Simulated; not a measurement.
# interstitial H in CsCl: molecular dynamics

The plan is to see whether the interstitial stays in its void or moves on. The start is relaxed first. Runs: 200 steps of 0.75 fs under a Nosé-Hoover thermostat at 1500 K; 200 steps of 0.5 fs under a Nosé-Hoover thermostat at 2100 K. The host cell (Pm-3m) has 16 atoms; the extra atom is the last.

Method: DFT PBE+D3(BJ), plane waves, PAW, scalar-relativistic, collinear spin.

## Step 1: Starting point

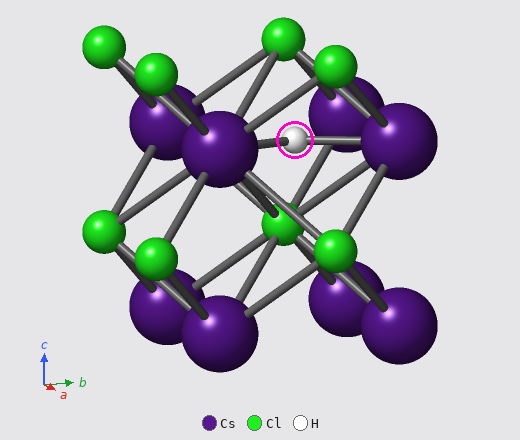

The starting structure, seen slightly off an axis (caesium purple, chlorine green, hydrogen white). Each atom of the cell is drawn once, at one copy chosen for all pictures, so bonds across the cell's faces may be missing. Ringed: H17.

Coordinates:

```xyz
17
Lattice="8.2874 0.0000 0.0000 0.0000 8.2874 0.0000 0.0000 0.0000 8.2874" Properties=species:S:1:pos:R:3 pbc="T T T"
Cs    0.0000    0.0000    0.0000
Cl    2.0718    2.0718    2.0718
Cs    0.0000    0.0000    4.1437
Cl    2.0718    2.0718    6.2155
Cs    0.0000    4.1437    0.0000
Cl    2.0718    6.2155    2.0718
Cs    0.0000    4.1437    4.1437
Cl    2.0718    6.2155    6.2155
Cs    4.1437    0.0000    0.0000
Cl    6.2155    2.0718    2.0718
Cs    4.1437    0.0000    4.1437
Cl    6.2155    2.0718    6.2155
Cs    4.1437    4.1437    0.0000
Cl    6.2155    6.2155    2.0718
Cs    4.1437    4.1437    4.1437
Cl    6.2155    6.2155    6.2155
H     3.0547    6.1948    4.1021
```

## Step 2: Relaxing the start

Contents of input.yaml:

```yaml
crystal:
  lattice:
    - [8.287397, 0.0, 0.0]
    - [0.0, 8.287397, 0.0]
    - [0.0, 0.0, 8.287397]
  atoms:
    - { symbol: Cs, position: [0.0, 0.0, 0.0] }
    - { symbol: Cl, position: [0.25, 0.25, 0.25] }
    - { symbol: Cs, position: [0.0, 0.0, 0.5] }
    - { symbol: Cl, position: [0.25, 0.25, 0.75] }
    - { symbol: Cs, position: [0.0, 0.5, 0.0] }
    - { symbol: Cl, position: [0.25, 0.75, 0.25] }
    - { symbol: Cs, position: [0.0, 0.5, 0.5] }
    - { symbol: Cl, position: [0.25, 0.75, 0.75] }
    - { symbol: Cs, position: [0.5, 0.0, 0.0] }
    - { symbol: Cl, position: [0.75, 0.25, 0.25] }
    - { symbol: Cs, position: [0.5, 0.0, 0.5] }
    - { symbol: Cl, position: [0.75, 0.25, 0.75] }
    - { symbol: Cs, position: [0.5, 0.5, 0.0] }
    - { symbol: Cl, position: [0.75, 0.75, 0.25] }
    - { symbol: Cs, position: [0.5, 0.5, 0.5] }
    - { symbol: Cl, position: [0.75, 0.75, 0.75] }
    - { symbol: H, position: [0.3685908, 0.7474907, 0.4949803], spin: 1.0 }
magnetization:
  spin_polarized: true
basis:
  ecutwfc: 420.0
kpoints:
  mp_grid: { grid: [1, 1, 1] }
hamiltonian:
  xc: pbe
  dispersion: d3bj
scf:
  occupations: { method: fermi_dirac, width: 0.05 }
  lower_state_search: "off"
relax:
  f_tol: 0.08
  max_steps: 25
  adjacent_minimum: "off"
```

Launch:

```sh
$ dft run input.yaml --threads 2 --pin off --max-ram 5120MiB --backend cpu --events-out ev --progress --plain --runs-dir out
```

The program printed, cut to the lines that bear on the results:

```text
Warning: RAYON_NUM_THREADS=2 ignored (pool sized by the plan → 2); use --threads N
[...]
Pseudopotentials: kind: paw
Pseudopotential: Cs, paw, valence charge 9, recommended cutoff 420 eV (normal), Cs.paw
Pseudopotential: Cl, paw, valence charge 7, recommended cutoff 420 eV (normal), Cl.paw
Pseudopotential: H, paw, valence charge 1, recommended cutoff 420 eV (normal), H.paw
Functional definition: PBE
[...]
Crystal: 17 atoms, lattice volume = 569.186 Å³
Basis set: ecut = 420 eV, 11067 PW (Γ), exchange–correlation on 120×120×120 points (8 copies of the dense FFT grid, shifted against one another)
Bands: 82, of which v1, the nominal top of the filled ones, is band 65 counted from 1 (64 counted from 0)
[...]
spin-set hold released at iteration 7 (site moments contracting): the magnetisation degrees of freedom join the quasi-Newton model from the next iteration; the mixer history was flushed
[...]
relax step   1: F+E_penalty+E_count = -54048.56067675 eV  Δ(F+E_penalty+E_count) = +0.000e0 eV  max|allowed force component| = 8.348e-1 eV/Å  Δτ_max = 0.0000 Å  (10 SCF iters, dr2 threshold 1.00e-4 eV, accepted)
[...]
Starting moments: Σ|m| = 1 μB on 1 of 17 sites; this step starts from the density that it was given
[...]
spin=Collinear: Resta preconditioning applied to the charge; magnetization (m = ρ↑ − ρ↓) channel mixes plain (no charge-response kernel on spin).
[...]
SCF iter   4: F=—  HF=-54048.767140 eV  |F-HF|=—  |Δ(HF+E_count)|=   8.19e-4  Δρ=4.83e-5 (↑4.28e-5 ↓4.83e-5)  dr2=4.38e-5  dr2_m=2.81e-6  M=1.000 μB ∫|m|=1.058 μB  β_m=0.87  ethr=1.04e-6  ⟨swp⟩=2.0  Hψ=296  notcnv=0  defer=18
```

## Step 3: The log goes on: start relaxed

The log, continued:

```text
SCF iter   5: F=-54048.767177 eV  HF=-54048.767175 eV  |F-HF|=1.92e-6  |Δ(HF+E_count)|=   3.58e-5  Δρ=1.19e-5 (↑1.19e-5 ↓1.05e-5)  dr2=2.95e-6  dr2_m=6.38e-8  M=1.000 μB ∫|m|=1.058 μB  ethr=3.38e-8  ⟨swp⟩=4.0  Hψ=510  notcnv=0
SCF 2 converged in 5 iterations: F = -54048.767177 eV  dr2 = 2.95e-6
relax step   2: F+E_penalty+E_count = -54048.76717723 eV  Δ(F+E_penalty+E_count) = -2.065e-1 eV  max|allowed force component| = 2.253e-1 eV/Å  Δτ_max = 0.1948 Å  (5 SCF iters, dr2 threshold 4.36e-5 eV, accepted)
[...]
preconditioner: auto → Resta (q_TF=auto, 2.130 Å⁻¹)  ε∞=3.3  [insulator: Δε(μ)=1.862 eV  Ē_g=10.937 eV  σ=0.050 eV  W_gap=1.00  n_scr=80 (ndim 8)  ℏωp=16.5 eV  f_vac=0.000  D(μ)=0.00/eV (n_scr^D=0)  ε∞_Penn≈3.3]
spin=Collinear: Resta preconditioning applied to the charge; magnetization (m = ρ↑ − ρ↓) channel mixes plain (no charge-response kernel on spin).
relax step   3: F+E_penalty+E_count = -54048.79648541 eV  Δ(F+E_penalty+E_count) = -2.931e-2 eV  max|allowed force component| = 1.987e-1 eV/Å  Δτ_max = 0.0970 Å  (7 SCF iters, accepted)
preconditioner: auto → Resta (q_TF=auto, 2.130 Å⁻¹)  ε∞=3.3  [insulator: Δε(μ)=1.862 eV  Ē_g=10.926 eV  σ=0.050 eV  W_gap=1.00  n_scr=80 (ndim 8)  ℏωp=16.5 eV  f_vac=0.000  D(μ)=0.00/eV (n_scr^D=0)  ε∞_Penn≈3.3]
spin=Collinear: Resta preconditioning applied to the charge; magnetization (m = ρ↑ − ρ↓) channel mixes plain (no charge-response kernel on spin).
relax step   4: F+E_penalty+E_count = -54048.84133424 eV  Δ(F+E_penalty+E_count) = -4.485e-2 eV  max|allowed force component| = 2.045e-1 eV/Å  Δτ_max = 0.2000 Å  (8 SCF iters, accepted)
preconditioner: auto → Resta (q_TF=auto, 2.130 Å⁻¹)  ε∞=3.3  [insulator: Δε(μ)=1.852 eV  Ē_g=10.930 eV  σ=0.050 eV  W_gap=1.00  n_scr=80 (ndim 8)  ℏωp=16.5 eV  f_vac=0.000  D(μ)=0.00/eV (n_scr^D=0)  ε∞_Penn≈3.3]
spin=Collinear: Resta preconditioning applied to the charge; magnetization (m = ρ↑ − ρ↓) channel mixes plain (no charge-response kernel on spin).
relax step   5: F+E_penalty+E_count = -54048.87597603 eV  Δ(F+E_penalty+E_count) = -3.464e-2 eV  max|allowed force component| = 1.095e-1 eV/Å  Δτ_max = 0.1949 Å  (6 SCF iters, dr2 threshold 3.25e-5 eV, accepted)
preconditioner: auto → Resta (q_TF=auto, 2.130 Å⁻¹)  ε∞=3.3  [insulator: Δε(μ)=1.823 eV  Ē_g=10.923 eV  σ=0.050 eV  W_gap=1.00  n_scr=80 (ndim 8)  ℏωp=16.5 eV  f_vac=0.000  D(μ)=0.00/eV (n_scr^D=0)  ε∞_Penn≈3.3]
spin=Collinear: Resta preconditioning applied to the charge; magnetization (m = ρ↑ − ρ↓) channel mixes plain (no charge-response kernel on spin).
relax step   6: F+E_penalty+E_count = -54048.89304179 eV  Δ(F+E_penalty+E_count) = -1.707e-2 eV  max|allowed force component| = 6.249e-2 eV/Å  Δτ_max = 0.1952 Å  (8 SCF iters, accepted)
preconditioner: auto → Resta (q_TF=auto, 2.130 Å⁻¹)  ε∞=3.3  [insulator: Δε(μ)=1.749 eV  Ē_g=10.929 eV  σ=0.050 eV  W_gap=1.00  n_scr=80 (ndim 8)  ℏωp=16.5 eV  f_vac=0.000  D(μ)=0.00/eV (n_scr^D=0)  ε∞_Penn≈3.3]
spin=Collinear: Resta preconditioning applied to the charge; magnetization (m = ρ↑ − ρ↓) channel mixes plain (no charge-response kernel on spin).
relax step   7: F+E_penalty+E_count = -54048.90027899 eV  Δ(F+E_penalty+E_count) = -7.237e-3 eV  max|allowed force component| = 4.457e-2 eV/Å  Δτ_max = 0.1616 Å  (7 SCF iters, accepted)
preconditioner: auto → Resta (q_TF=auto, 2.130 Å⁻¹)  ε∞=3.3  [insulator: Δε(μ)=1.659 eV  Ē_g=10.931 eV  σ=0.050 eV  W_gap=1.00  n_scr=80 (ndim 8)  ℏωp=16.5 eV  f_vac=0.000  D(μ)=0.00/eV (n_scr^D=0)  ε∞_Penn≈3.3]
spin=Collinear: Resta preconditioning applied to the charge; magnetization (m = ρ↑ − ρ↓) channel mixes plain (no charge-response kernel on spin).
relax step   8: F+E_penalty+E_count = -54048.90456206 eV  Δ(F+E_penalty+E_count) = -4.283e-3 eV  max|allowed force component| = 7.337e-2 eV/Å  Δτ_max = 0.0903 Å  (7 SCF iters, accepted)
Magnetization: 1.0000 μB (65.0000 up, 64.0000 down)
Absolute magnetization: 1.0541 μB (∫|ρ↑−ρ↓|, with the PAW one-centre terms)
Spin contamination: 0.0035 ħ² per cell (⟨S²⟩ above its minimum at these occupations)
Per-site moments (μB) at R_I (Å): [(0.0038723974269275507, 1.4424110298504764), (-7.852111403535077e-5, 1.4715686965061), (0.006189338453893671, 1.2160293576695766), (2.494578724968177e-5, 1.4642447007879753), (0.0038767627911758945, 1.4425953836934107), (0.12141703049024366, 0.8040301562765353), (0.006158921926719695, 1.2167175910273005), (0.03267103892474324, 1.0720051161410278), (0.0034771491585825092, 1.4468457072702399), (0.0013832165483193576, 1.464862813608867), (0.006161437873109488, 1.2313271872672968), (0.0012737131134483895, 1.4589201849976303), (0.0034854097207598586, 1.4466592674470198), (-7.885286428876708e-5, 1.4665278139328881), (0.006118524250363267, 1.2324529737515515), (2.544410873374387e-5, 1.4605156512195157), (0.43961798664544116, 0.8040301562765353)]
Free energy (F): -54048.904562 eV
Harris-Foulkes:  -54048.904562 eV  (|F-HF|=3.62e-9)
[...]
Internal energy: -54048.904562 eV  (E = F + TS)
E sigma→0 (E₀):  -54048.904562 eV
Entropy (-TS):   -0.000000 eV (-0.000 meV/atom)
Fermi energy:    5.606190 eV
--- Per-component energies (eV) ---
  E_band       = -439.793216
  E_kinetic    = 2454.865276
  E_local      = -3457.995118  (includes V_loc(G=0)·N_el)
  E_nonlocal   = 469.942478
  E_hartree    = 1124.263845
  E_xc         = -2271.485875
  E_vxc        = -2013.739087  (∫ρ·V_xc dr)
  E_paw        = -45808.653542  (= ΣΔE_a)
  E_vpaw       = -141.393961  (= ΣTr[D̂ρ^β])
  E_aug_tail   = -0.000281  (compensation charges beyond the density's cutoff)
  E_ewald      = -6556.483544
  E_disp       = -3.357800  (pairwise vdW)
  E_smearing   = -0.000000  (= −TS)
  E_closure    = 0.000000  (closes the sum)
  Σ components = -54048.904562   (vs F -54048.904562, Δ=0.00e0)
--- Forces (eV/Å), atoms counted from 1 ---
  atom   1  Cs     0.00332938    -0.00677863    -0.00505762
  atom   2  Cl    -0.00096623    -0.00013497     0.00216289
  atom   3  Cs    -0.02057450    -0.01085515     0.01220449
  atom   4  Cl    -0.00049800    -0.00014282    -0.00041338
  atom   5  Cs     0.00324273     0.00680708    -0.00502897
  atom   6  Cl     0.00878172    -0.00019867    -0.07336365
  atom   7  Cs    -0.02062579     0.01144032     0.01210903
  atom   8  Cl     0.00864810    -0.00023022     0.03155401
  atom   9  Cs     0.00503976    -0.00442495    -0.00594713
  atom  10  Cl     0.00406510     0.00013967     0.00134864
  atom  11  Cs    -0.02254926     0.00053317     0.00925409
  atom  12  Cl     0.00285235     0.00016892    -0.00108261
  atom  13  Cs     0.00546939     0.00407831    -0.00598853
  atom  14  Cl     0.01094518     0.00007561     0.00293444
  atom  15  Cs    -0.02272469     0.00033062     0.00922204
  atom  16  Cl     0.01170543     0.00006217    -0.00131409
  atom  17  H      0.02387180    -0.00087658     0.01750699
  max |Σ_I F_I| component: 1.01e-4 eV/Å
--- Relaxed structure (8 steps of the walk, 8 accepted, 0 SCFs on fresh bases) ---
  F+E_penalty+E_count = -54048.90456206 eV   max|allowed force component| = 7.337e-2 eV/Å
  atoms:
    - { symbol: Cs, position: [0.0018719375289349557, 0.003099496444680898, 0.00071029420077452] }
    - { symbol: Cl, position: [0.25785963064849216, 0.24986893657223255, 0.25402992755972237] }
    - { symbol: Cs, position: [0.010284925663188962, 0.0017049448595479414, 0.5039954723656972] }
    - { symbol: Cl, position: [0.2578018086938971, 0.24986899446188826, 0.750336110628896] }
    - { symbol: Cs, position: [0.0018558686936831336, 0.4965794587095681, 0.000719254481557177] }
    - { symbol: Cl, position: [0.25292213811140773, 0.7498804283366663, 0.2262855162207998] }
    - { symbol: Cs, position: [0.010358160461459202, 0.49797121442254266, 0.5040077440975954] }
    - { symbol: Cl, position: [0.2536046667099244, 0.7498842432207042, 0.7749798636393025] }
    - { symbol: Cs, position: [0.5071989149806853, 0.002530222757793087, 0.0007820646282867211] }
    - { symbol: Cl, position: [0.7570313224158626, 0.2498240821584779, 0.25467091261855596] }
    - { symbol: Cs, position: [0.5129412450861189, 0.0009038246896282644, 0.5039388808589347] }
    - { symbol: Cl, position: [0.757097833936675, 0.2498249769156772, 0.7500887763347814] }
    - { symbol: Cs, position: [0.507141116104765, 0.49725721848062326, 0.0007659604864569266] }
    - { symbol: Cl, position: [0.7545636442795765, 0.7498133277182013, 0.2537280117356748] }
    - { symbol: Cs, position: [0.5129439573791277, 0.4986524580476132, 0.5039126755724151] }
    - { symbol: Cl, position: [0.7550925352712209, 0.749811612382788, 0.7506024673599632] }
    - { symbol: H, position: [0.25802109403498075, 0.7500152598213671, 0.4614263672105859] }
```

Wall time 26 s (2 threads of Arm Neoverse V2, shared host); peak memory 0.67 GiB.

The steps of the relaxation:

```
step  energy from step 1 (eV/cell)  largest force component (eV/Å)
   1                        0.0000                          0.8348
   2                       -0.2065                          0.2253
   3                       -0.2358                          0.1987
   4                       -0.2807                          0.2045
   5                       -0.3153                          0.1095
   6                       -0.3324                          0.0625
   7                       -0.3396                          0.0446
   8                       -0.3439                          0.0734
```

Step 1 is the start.

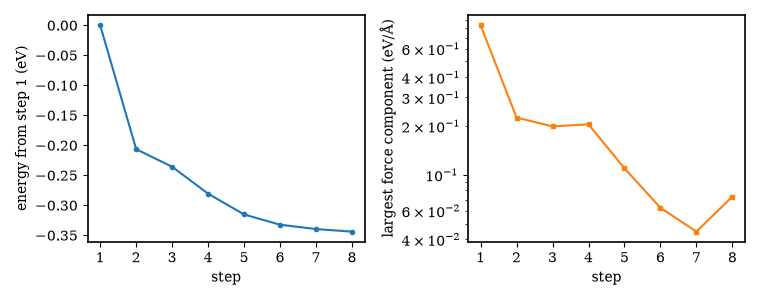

Energy and largest force along the relaxation.

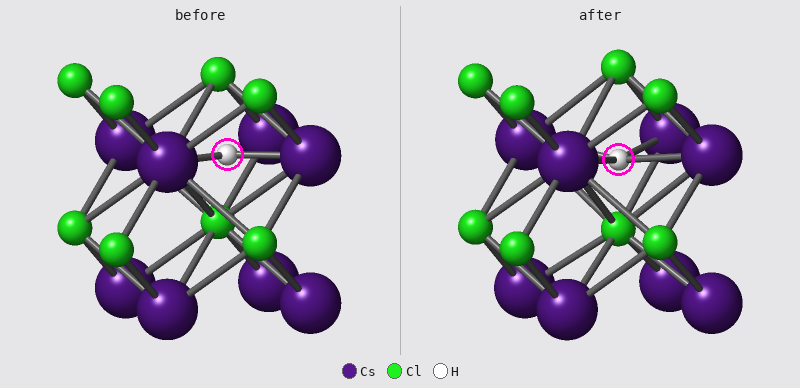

Before and after, at one scale. Each atom of the cell is drawn once, at one copy chosen for all pictures, so bonds across the cell's faces may be missing.

Largest move: H17, 0.96 Å.

## Step 4: Run 1

200 steps of 0.75 fs under a Nosé-Hoover thermostat at 1500 K, from the relaxed start.

Contents of input.yaml:

```yaml
crystal:
  lattice:
    - [8.287397, 0.0, 0.0]
    - [0.0, 8.287397, 0.0]
    - [0.0, 0.0, 8.287397]
  atoms:
    - { symbol: Cs, position: [0.00187194, 0.0030995, 0.00071029] }
    - { symbol: Cl, position: [0.25785963, 0.24986894, 0.25402993] }
    - { symbol: Cs, position: [0.01028493, 0.00170494, 0.50399547] }
    - { symbol: Cl, position: [0.25780181, 0.24986899, 0.75033611] }
    - { symbol: Cs, position: [0.00185587, 0.49657946, 0.00071925] }
    - { symbol: Cl, position: [0.25292214, 0.74988043, 0.22628552], spin: 0.12 }
    - { symbol: Cs, position: [0.01035816, 0.49797121, 0.50400774] }
    - { symbol: Cl, position: [0.25360467, 0.74988424, 0.77497986] }
    - { symbol: Cs, position: [0.50719891, 0.00253022, 0.00078206] }
    - { symbol: Cl, position: [0.75703132, 0.24982408, 0.25467091] }
    - { symbol: Cs, position: [0.51294125, 0.00090382, 0.50393888] }
    - { symbol: Cl, position: [0.75709783, 0.24982498, 0.75008878] }
    - { symbol: Cs, position: [0.50714112, 0.49725722, 0.00076596] }
    - { symbol: Cl, position: [0.75456364, 0.74981333, 0.25372801] }
    - { symbol: Cs, position: [0.51294396, 0.49865246, 0.50391268] }
    - { symbol: Cl, position: [0.75509254, 0.74981161, 0.75060247] }
    - { symbol: H, position: [0.25802109, 0.75001526, 0.46142637], spin: 0.44 }
magnetization:
  spin_polarized: true
basis:
  ecutwfc: 420.0
kpoints:
  mp_grid: { grid: [1, 1, 1] }
hamiltonian:
  xc: pbe
  dispersion: d3bj
scf:
  occupations: { method: fermi_dirac, width: 0.002 }
  lower_state_search: "off"
md:
  timestep: 0.75
  n_steps: 200
  ensemble: nvt_nose_hoover
  temperature: 1500.0
  initial_velocities: maxwell_boltzmann
  seed: 746917
  nose_hoover: { tau: 100.0, chain_length: 5 }
```

Launch:

```sh
$ dft run input.yaml --threads 2 --pin off --max-ram 5120MiB --backend cpu --events-out ev --progress --plain --runs-dir out
```

The program printed, cut to the lines that bear on the results:

```text
Warning: md: disabling space-group detection — thermal motion breaks the input geometry's symmetry, so no spatial operation reduces the k-mesh or symmetrises the density; time reversal is kept, so that k and −k are solved as one point where they differ and the mesh holds both, and exact [...]
Warning: RAYON_NUM_THREADS=2 ignored (pool sized by the plan → 2); use --threads N
[...]
Pseudopotentials: kind: paw
Pseudopotential: Cs, paw, valence charge 9, recommended cutoff 420 eV (normal), Cs.paw
Pseudopotential: Cl, paw, valence charge 7, recommended cutoff 420 eV (normal), Cl.paw
[...]
md step     8: t =     6.00 fs  T =  1473.9 K  F+E_penalty+E_count = -54048.85061054 eV  E_kin = 3.048353 eV  conserved = -54045.80229384 eV  (6 SCF iters, 3 dispersion substeps)
[...]
md step    12: t =     9.00 fs  T =  1446.3 K  F+E_penalty+E_count = -54048.79319053 eV  E_kin = 2.991094 eV  conserved = -54045.80226349 eV  (6 SCF iters, 3 dispersion substeps)
[...]
md step    14: t =    10.50 fs  T =  1430.2 K  F+E_penalty+E_count = -54048.75978413 eV  E_kin = 2.957840 eV  conserved = -54045.80224124 eV  (6 SCF iters, 3 dispersion substeps)
md step    15: t =    11.25 fs  T =  1421.9 K  F+E_penalty+E_count = -54048.74249543 eV  E_kin = 2.940650 eV  conserved = -54045.80222916 eV  (6 SCF iters, 3 dispersion substeps)
```

## Step 5: More of the same log: dynamics from the start

Output, continued, cut to the lines that bear on the results:

```text
md step    16: t =    12.00 fs  T =  1413.5 K  F+E_penalty+E_count = -54048.72507356 eV  E_kin = 2.923343 eV  conserved = -54045.80221716 eV  (6 SCF iters, 3 dispersion substeps)
[...]
md step    31: t =    23.25 fs  T =  1310.9 K  F+E_penalty+E_count = -54048.50840661 eV  E_kin = 2.711210 eV  conserved = -54045.80224809 eV  (6 SCF iters, 3 dispersion substeps)
[...]
  atom   4  Cl     0.26934933     0.19984299    -0.31714234
  atom   5  Cs    -0.00758700     0.33655819    -0.42064946
  atom   6  Cl     0.01891139     0.00217726     0.03200952
  atom   7  Cs     0.30226686    -0.14875539    -0.16632032
  atom   8  Cl    -0.22221209     0.45174255    -0.04548527
[...]
--- MD trajectory: 200 steps, t = 0.0 → 150.0 fs ---
  final state: T = 1142.2 K   F+E_penalty+E_count = -54047.16114333 eV   E_kin = 2.362208 eV
  conserved energy: peak-to-peak 2.771e-4 eV (1.630e-5 eV/atom) over 150.0 fs
```

Run time: 11 min. Hardware: 2 threads of Arm Neoverse V2, shared host; peak memory 0.65 GiB.

(Continued in part 2 of 3.)
